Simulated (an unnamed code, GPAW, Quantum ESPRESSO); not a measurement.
# Bands by layer and vacuum level of the (111) face of fcc Al (9-atom slab), part 7 of 8

Wanted: the bands by layer, the work function or ionisation potential, and valence spectra of the (111) face of fcc Al (9-atom slab).

What experiments report for this system:
- Work function, clean Al(111): 4.24 eV (quoted literature experimental value). Quoted in “Microstructure, Corrosion and Mechanical Properties of TiC Particles/Al-5Mg Composite Fillers for Tungsten Arc Welding of 5083 Aluminum Alloy”, 2019, pmc:6766326.

unnamed code, Quantum ESPRESSO 7.5 and GPAW 26.7.0; DFT, PBE, plane-wave PAW, default files, scalar-relativistic (the session's first sound run).

So far, work function, upper face (eV): step 3 (relaxing the atoms, PBE) 4.04; step 4 (bands by layer, PBE) 4.08; step 5 (core levels by total-energy differences, PBE) 4.07; step 7 (Quantum ESPRESSO: planar potential) 4.08.

**10. GPAW, plane waves**

This step: DFT, PBE, PAW datasets of GPAW, plane waves, scalar-relativistic (GPAW 26.7.0).

GPAW, with its own PAW datasets and plane waves, is a further check on the main run's cell.

Input file run.py:

```python
import json
import numpy as np
from ase import Atoms
from ase.parallel import paropen
from gpaw import GPAW, PW, FermiDirac, Mixer, MixerDif, setup_paths

atoms = Atoms(['Al', 'Al', 'Al', 'Al', 'Al', 'Al', 'Al', 'Al', 'Al'],
              cell=[[2.863507, 0.0, 0.0], [1.431753, 2.47987, 0.0], [0.0, 0.0, 34.704347]],
              scaled_positions=[[-0.0, 0.0, 0.767744], [0.333333, 0.333333, 0.700272], [0.666667, 0.666667, 0.634143], [0.0, 0.0, 0.56737], [0.333333, 0.333333, 0.5], [0.666667, 0.666667, 0.43263], [0.0, -0.0, 0.365857], [0.333333, 0.333333, 0.299728], [0.666667, 0.666667, 0.232256]],
              pbc=(True, True, True))
params = dict(mode=PW(420),
              xc='PBE',
              kpts={'size': (18, 18, 1), 'gamma': True},
              occupations=FermiDirac(0.05),
              nbands=-10,
              maxiter=200,
              txt='gs.txt',
              mixer=Mixer(0.05, 8, 80))
atoms.calc = calc = GPAW(**params)
atoms.get_potential_energy()
ef = calc.get_fermi_level()
nk, ns = len(calc.get_ibz_k_points()), calc.get_number_of_spins()
out = dict(free=atoms.get_potential_energy(force_consistent=True), ef=ef, nel=calc.get_number_of_electrons(), cell=atoms.cell[:], frac=atoms.get_scaled_positions(wrap=False),
           eig=[[calc.get_eigenvalues(k, s) for k in range(nk)] for s in range(ns)], forces=atoms.get_forces(apply_constraint=False))
out['v'] = calc.get_electrostatic_potential().mean(axis=(0, 1))
out['site_potential'] = calc.get_atomic_electrostatic_potentials()
dos = calc.dos(shift_fermi_level=False)
e = ef + np.arange(-30, 12, 0.05)
out['e'], out['dos'] = e - ef, dos.raw_dos(e, width=0.15)
kpts = [[-0.333333, 0.333333, 0.0], [-0.366667, 0.316667, 0.0], [-0.4, 0.3, 0.0], [-0.433333, 0.283333, 0.0], ..., [-0.35, 0.3, 0.0]]  # list cut here
bands = calc.fixed_density(kpts=kpts, symmetry='off', txt='bands.txt', convergence={'bands': -2})
out['band_e'] = [[bands.get_eigenvalues(k, s) for k in range(len(kpts))] for s in range(ns)]
bands.write('bands.gpw', mode='all')
with paropen('out.json', 'w') as f:
    json.dump(out, f, default=lambda a: a.tolist())
```

Run with:

```sh
$ OMP_NUM_THREADS=1 mpirun -n 4 gpaw python run.py > run.log
```

Numbers of over 12 decimals in the logs are rounded to 6 here.

Output:

```text
__  _  _
 | _ |_)|_||  |
 |__||  | ||/\| - 26.7.0

units:  Angstrom and eV
cores:  4
OpenMP: True

Versions:

Paths:

Git-hashes:

OMP_NUM_THREADS: 1

Environment variables:
  GPAW_CPUPY:          False
  GPAW_DEBUG:          False
  GPAW_MPI_BACKEND:    cgpaw
  GPAW_MPI_OPTIONS:    None
  GPAW_NO_C_EXTENSION: False
  GPAW_NO_GPU_MPI:     False
  GPAW_TRACE:          False
  GPAW_USE_GPUS:       False

Input parameters:
  mode=PW(ecut=420.0),
  kpts=MonkhorstPack(size=(18, 18, 1), gamma=True),
  maxiter=200,
  mixer=Pulay(name='pulay', nmaxold=8, beta=0.05, weight=80, sigma=0.015, g_ss=None),
  nbands=-10,
  occupations=Occupations(name='fermi-dirac', width=0.05, fixmagmom=False),
  xc=XC(name='PBE')

Diagonalizing LCAO Hamiltonian
Converting LCAO to pw mode

       Al

           Al

               Al

       Al

           Al

               Al

       Al

           Al

               Al

Atoms  # Å, Bohr magnetons
|   | symbol |        x |        y |         z |    initial magnetic moments |
|---|--------|----------|----------|-----------|-----------------------------|
| 0 |     Al | 0.000000 | 0.000000 | 26.644054 | ( 0.0000,  0.0000,  0.0000) |
| 1 |     Al | 1.431752 | 0.826623 | 24.302482 | ( 0.0000,  0.0000,  0.0000) |
| 2 |     Al | 2.863508 | 1.653247 | 22.007519 | ( 0.0000,  0.0000,  0.0000) |
| 3 |     Al | 0.000000 | 0.000000 | 19.690205 | ( 0.0000,  0.0000,  0.0000) |
| 4 |     Al | 1.431752 | 0.826623 | 17.352173 | ( 0.0000,  0.0000,  0.0000) |
| 5 |     Al | 2.863508 | 1.653247 | 15.014142 | ( 0.0000,  0.0000,  0.0000) |
| 6 |     Al | 0.000000 | 0.000000 | 12.696828 | ( 0.0000,  0.0000,  0.0000) |
| 7 |     Al | 1.431752 | 0.826623 | 10.401865 | ( 0.0000,  0.0000,  0.0000) |
| 8 |     Al | 2.863508 | 1.653247 |  8.060293 | ( 0.0000,  0.0000,  0.0000) |

Unit cell  # Å
| periodic |        x |        y |         z |   lengths |    angles |
|----------|----------|----------|-----------|-----------|-----------|
|      yes | 2.863507 | 0.000000 |  0.000000 |  2.863507 | 90.000000 |
|      yes | 1.431753 | 2.479870 |  0.000000 |  2.863507 | 90.000000 |
|      yes | 0.000000 | 0.000000 | 34.704347 | 34.704347 | 60.000011 |

Number of symmetries: 1
Symmetry operations  # r_c * U_cc + t_c -> r_c
|   | kind |            matrix            |
|---|------|------------------------------|
| 0 |  E   |  1, 0, 0,  0, 1, 0,  0, 0, 1 |

BZ-sampling:
  Number of BZ points: 324
  Number of IBZ points: 164

  Monkhorst-Pack size: [18, 18, 1]
  Monkhorst-Pack shift: [0.027778, 0.027778, 0.0]

K-points  # in reciprocal-cell coordinates
|     |                                coordinates |     weight |
|-----|--------------------------------------------|------------|
|   0 | ( -0.00000000,  -0.00000000,   0.00000000) | 0.00308642 |
|   1 | ( -0.00000000,   0.05555556,   0.00000000) | 0.00617284 |
|   2 | ( -0.00000000,   0.11111111,   0.00000000) | 0.00617284 |
|   3 | ( -0.00000000,   0.16666667,   0.00000000) | 0.00617284 |
|   4 | ( -0.00000000,   0.22222222,   0.00000000) | 0.00617284 |
|   5 | ( -0.00000000,   0.27777778,   0.00000000) | 0.00617284 |
|   6 | ( -0.00000000,   0.33333333,   0.00000000) | 0.00617284 |
|   7 | ( -0.00000000,   0.38888889,   0.00000000) | 0.00617284 |
|   8 | ( -0.00000000,   0.44444444,   0.00000000) | 0.00617284 |
|   9 | ( -0.00000000,   0.50000000,   0.00000000) | 0.00308642 |
| ... |                                            |            |
| 163 | (  0.50000000,   0.50000000,   0.00000000) | 0.00308642 |

Plane wave coefficients: 4860
Cutoff: 420.0 eV

Spin-components: 1 (collinear spins)
Bands:           23
Projectors:      45
Spin-degeneracy: 2
Datatype:        complex128

  Storage: CPU
  Wave functions: 291_560_512 bytes (72_890_128 per core)
  Projectors: 291_560_512 bytes (72_890_128 per core)

Parallelization:
  kpt:    4
  domain: 1
  band:   1

Density:
  Valence electrons: 27.0
  Components: 1
  Grid points: [ 14  14 168]
  Charge: 0.0  # |e|

Potential:
  Grid points: [ 14  14 168]

species:
  Al:
    name:    Aluminium
    Z:       13.0
    valence: 3
    core:    10
    charge:  0.0  # [|e|]
    file:    Al.PBE.gz
    compensation charges:
      type: gauss
      rc: 0.34  # [Å]
      lmax: 2
    cutoffs:
      filter: 1.91  # [Å]
      core: 2.36  # [Å]
    projectors
    | kind |    occ | energy [eV] | rcut [Å] |
    |------|--------|-------------|----------|
    |   3s |  2.000 |      -7.753 |    1.085 |
    |   3p |  1.000 |      -2.712 |    1.085 |
    |    s |        |      19.459 |    1.085 |
    |    p |        |      24.499 |    1.085 |
    |    d |        |       0.000 |    1.085 |

    Using partial waves for Al as LCAO basis

Reference energy: -59430.809384  # eV

eigensolver:
  PPCG
  Converge bands: occupied
  niter=2

density mixing:
  Pulay-Mixer
  Linear mixing parameters: 0.05
  Old densities: 8
  Fourier metric: weight=80, sigma=0.015

occupation numbers:
  Fermi-Dirac:
    width: 0.0500  # eV

poisson solver:
  ecut: 3360.0  # eV

xc functional:
  name: PBE with 2 nearest neighbor stencil

convergence criteria:
- Maximum [total energy] change in last 3 cyles: 0.0005 eV / valence electron
- Maximum integral of absolute [dens]ity change: 0.0001 electrons / valence electron
- Maximum integral of absolute [eigenst]ate change: 4e-08 eV^2 / valence electron
maximum number of iterations: 200

SCF iterations
|iter     |      energy | eigst |  dens |
|---------|-------------|-------|-------|
|iter:   1|  -33.121023 | -0.17 |       |
|iter:   2|  -33.177931 | -1.67 | -0.92 |
|iter:   3|  -32.989759 | -2.94 | -0.96 |
|iter:   4|  -32.946169 | -3.25 | -0.97 |
|iter:   5|  -32.922272 | -3.20 | -1.03 |
|iter:   6|  -32.933472 | -4.02 | -1.17 |
|iter:   7|  -32.968742 | -2.83 | -1.22 |
|iter:   8|  -32.933373 | -3.58 | -1.67 |
|iter:   9|  -32.920498 | -3.55 | -1.76 |
|iter:  10|  -32.917760 | -4.62 | -2.21 |
|iter:  11|  -32.917211c| -5.46 | -2.38 |
|iter:  12|  -32.916796c| -4.81 | -2.44 |
|iter:  13|  -32.916811c| -6.04 | -2.93 |
|iter:  14|  -32.916830c| -5.96 | -2.99 |
|iter:  15|  -32.916830c| -6.95 | -3.32 |
|iter:  16|  -32.916826c| -7.30 | -3.37 |
|iter:  17|  -32.916828c| -7.80c| -3.47 |
|iter:  18|  -32.916833c| -7.61c| -3.53 |
|iter:  19|  -32.916835c| -7.45c| -3.71 |
|iter:  20|  -32.916835c| -7.93c| -4.10c|

Converged in 20 steps
Energy contributions relative to reference atoms: (reference = -59430.809384)

Energy contributions:
  Kinetic:          30.185870
  Coulomb:         -14.557924
  Zero:             -0.047196
  External:          0.000000
  Xc:              -48.483592
  Entropy:          -0.027986
  Spinorbit:         0.000000
  ----------------------------
  Free energy:     -32.930828
  Extrapolated:    -32.916835

dipole moment: (-22.076342, -12.745785, -0.000081)  # |e|*Ang

Fermi level: 2.711
Eigenvalues  # (at kpt = [-0.000, -0.000, 0.000])
| band index |      eig [eV] | occ [0-2] |
|------------|---------------|-----------|
|          0 |        -8.320 |     2.000 |
|        ... |               |           |
|          4 |        -6.473 |     2.000 |
|          5 |        -5.670 |     2.000 |
|          6 |        -4.726 |     2.000 |
|          7 |        -3.605 |     2.000 |
|          8 |        -2.363 |     2.000 |
|          9 |        -1.213 |     2.000 |
|         10 |         0.262 |     2.000 |
|         11 |         1.773 |     2.000 |
|         12 |         3.272 |     0.000 |
|         13 |         4.724 |     0.000 |
|         14 |         5.891 |     0.000 |
|         15 |         6.673 |     0.000 |
|         16 |         6.826 |     0.000 |
|         17 |         8.046 |     0.000 |
|         18 |         8.192 |     0.000 |
|         19 |         9.903 |     0.000 |
|        ... |               |           |
|         22 |        12.147 |     0.000 |

No gap
No difference between direct/indirect transitions

Forces  # eV/Ang
|        x |        y |        z |
|----------|----------|----------|
| -0.00000 | -0.00000 |  0.02999 |  # Al   0
|  0.00000 |  0.00000 |  0.03755 |  # Al   1
| -0.00000 | -0.00000 | -0.01634 |  # Al   2
| -0.00000 |  0.00000 | -0.06527 |  # Al   3
|  0.00000 |  0.00000 | -0.00003 |  # Al   4
| -0.00000 | -0.00000 |  0.06531 |  # Al   5
| -0.00000 | -0.00000 |  0.01633 |  # Al   6
|  0.00000 |  0.00000 | -0.03760 |  # Al   7
| -0.00000 | -0.00000 | -0.02987 |  # Al   8

  Init:     2.245  # ╸
  Forces:   1.026  # ╸

Max RSS: 395.953  # MiB
```

Hardware: 4 MPI ranks of Arm Neoverse V1, shared host.

This step gave:

| Property | Result |
| --- | --- |
| free energy | -32.93 eV |
| Fermi energy | 2.711 eV |
| DOS at the Fermi level | 3.372 states/eV/cell |

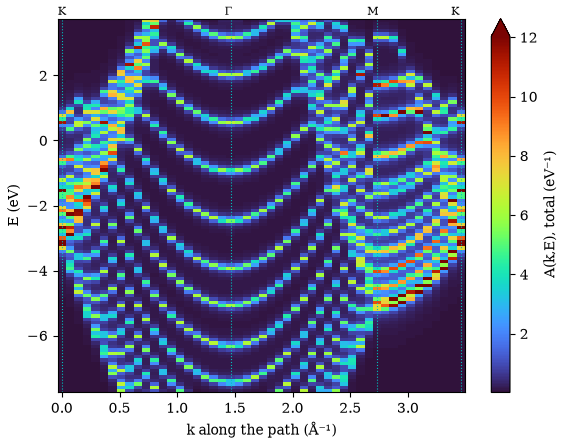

A(k,E), total over k along the path and E. Zero: Fermi level.

Peaks of A(k,E) at the labelled points: for each region the eleven nearest the zero at most, each over 6 % of that point's highest, and the highest may be left out; weight and spread sum the levels within three half widths or 0.3 eV, so near peaks share levels. Peaks of the spectral function, the first 40 of 93 rows:

```tsv
point	weight on	E (eV)	A (1/eV)	weight near the peak	rms spread of levels (eV)
K	total	-3.06	20.2	6	0.093
K	total	-2.7	14.11	3	0.07
K	total	-2.56	8.244	3	0.07
K	total	-2.2	9.137	3	0.052
K	total	-2.1	14.19	3	0.052
K	total	-1.7	7.664	3	0.085
K	total	-1.52	13.59	4	0.165
K	total	-1.24	6.967	3	0.133
K	total	-0.62	12.77	2	0
K	total	0.58	13.15	3	0.091
K	total	0.78	7.122	3	0.091
K	top	-3.06	3.851	0.841	0.085
K	top	-2.7	3.754	0.814	0.07
K	top	-2.56	2.207	0.814	0.07
K	top	-2.2	2.639	0.762	0.055
K	top	-2.1	3.202	0.762	0.055
K	top	-1.7	1.874	0.571	0.089
K	top	-1.52	2.196	0.732	0.17
K	top	-1.24	1.15	0.474	0.134
K	top	-0.62	4.225	0.665	0
K	top	0.58	3.448	0.696	0.082
K	top	0.78	1.263	0.696	0.082
K	middle	-3.06	4.274	2.14	0.081
K	middle	-2.7	4.954	1.053	0.07
K	middle	-2.56	2.838	1.053	0.07
K	middle	-2.2	2.935	1.07	0.049
K	middle	-2.1	5.395	1.07	0.049
K	middle	-1.7	1.605	0.917	0.071
K	middle	-1.52	4.941	1.337	0.158
K	middle	-1.24	2.857	1.161	0.136
K	middle	-0.62	2.067	0.318	0
K	middle	0.58	3.912	1.046	0.096
K	middle	0.78	3.145	1.046	0.096
Γ	total	-7.44	6.358	1	0
Γ	total	-6.32	6.356	1	0
Γ	total	-5.08	6.291	1	0
Γ	total	-3.92	6.357	1	0
Γ	total	-2.44	6.21	1	0
Γ	total	-0.94	6.372	1	0
Γ	total	0.56	6.384	1	0
```

The planar mean, electrostatic potential oscillates, so the rows of the table below give means over windows of 2.38 Å about each position, cut where the curve ends. Its maxima inside the range that stand out by 2 % of the span (Å: eV): 9.2: -0.454, 11.6: -0.676, 13.8: -0.577, 16.2: -0.472, 18.5: -0.472, 20.9: -0.577, 23.1: -0.676, 25.5: -0.454. Its minima: 8.1: -15.8, 10.4: -15.9, 12.7: -15.9, 15.0: -15.8, 17.4: -15.9, 19.7: -15.8, 22.0: -15.9, 24.3: -15.9, 26.6: -15.8.

From the Fermi level. The planar mean, electrostatic potential by z; means over each step:

```tsv
z (Å)	planar mean, electrostatic potential (eV)
1.19	4.08
3.57	4.08
5.95	3.21
8.33	-6.89
10.71	-7.06
13.09	-7.05
15.47	-7.02
17.85	-7.02
20.23	-7.11
22.61	-7.23
24.99	-7.07
27.37	-4.92
29.75	4.01
32.13	4.08
34.51	4.08
```

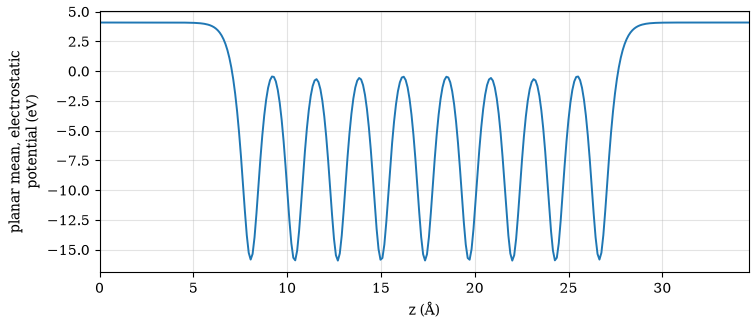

Planar mean, electrostatic potential, plotted against z.

The DOS has structure finer than the step of the table below, so its rows give means over 1 eV, whole bins alone (the curve runs from -12.3 to 1.1 eV). Peaks (eV: height): -4.3: 3.22, -3.8: 3.75, -3.0: 4.03, -2.1: 3.80, -1.3: 3.68, -0.4: 4.56, 0.4: 4.48.

Table of DOS by E, zero at the Fermi level; means over each step:

```tsv
E (eV)	DOS (states/eV/cell)
-11	0.262
-10	0.981
-9	1.42
-8	1.83
-7	2.10
-6	2.48
-5	2.69
-4	3.07
-3	3.32
-2	3.32
-1	3.46
0	3.83
```

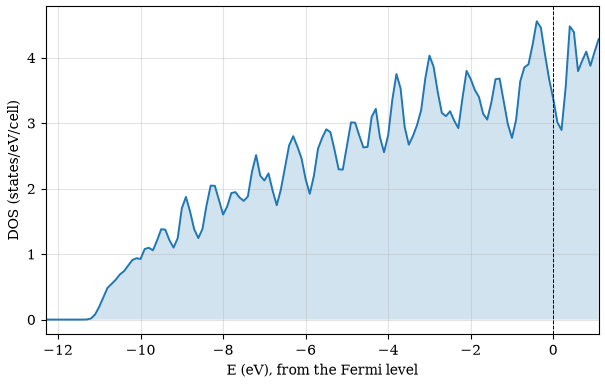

DOS against E.

Levels are drawn here with a half width of 0.05 eV, so heights of A(k,E) don't compare between steps with other widths.

**11. One cell, several programs**

Each program ran the same cell and functional with its own potentials and basis. Levels are from each run's zero of energy.

```tsv
quantity	unnamed code	QE	GPAW
work function, upper face (eV)	4.08	4.08	4.08
level at K (eV)	-1.23	-1.24	-1.23
level at K (eV)	-0.62	-0.63	-0.62
level at K (eV)	0.58	0.57	0.58
level at K (eV)	0.77	0.77	0.78
level at Γ (eV)	-3.92	-3.94	-3.92
level at Γ (eV)	-2.44	-2.46	-2.45
level at Γ (eV)	-0.94	-0.94	-0.94
level at Γ (eV)	0.56	0.56	0.56
level at M (eV)	-0.51	-0.52	-0.51
level at M (eV)	-0.43	-0.43	-0.43
level at M (eV)	0.74	0.73	0.74
level at M (eV)	0.75	0.75	0.75
```

(Part 7 of 8 ends here.)

[Logs are printed without paths, hosts, clocks, repeated set-up lines and the standing remarks that a program may print on its own settings, such as how far it seeks lower states.]

[Hosts, paths, dates, database ids (printed as entryN), source tags and the programs' standing remarks are cut or masked in the printed files.]

[Maps of the electrostatic potential energy from the unnamed code leave out the sawtooth potential of an applied field or a dipole correction, so their vacuum need not be flat; work functions include it.]
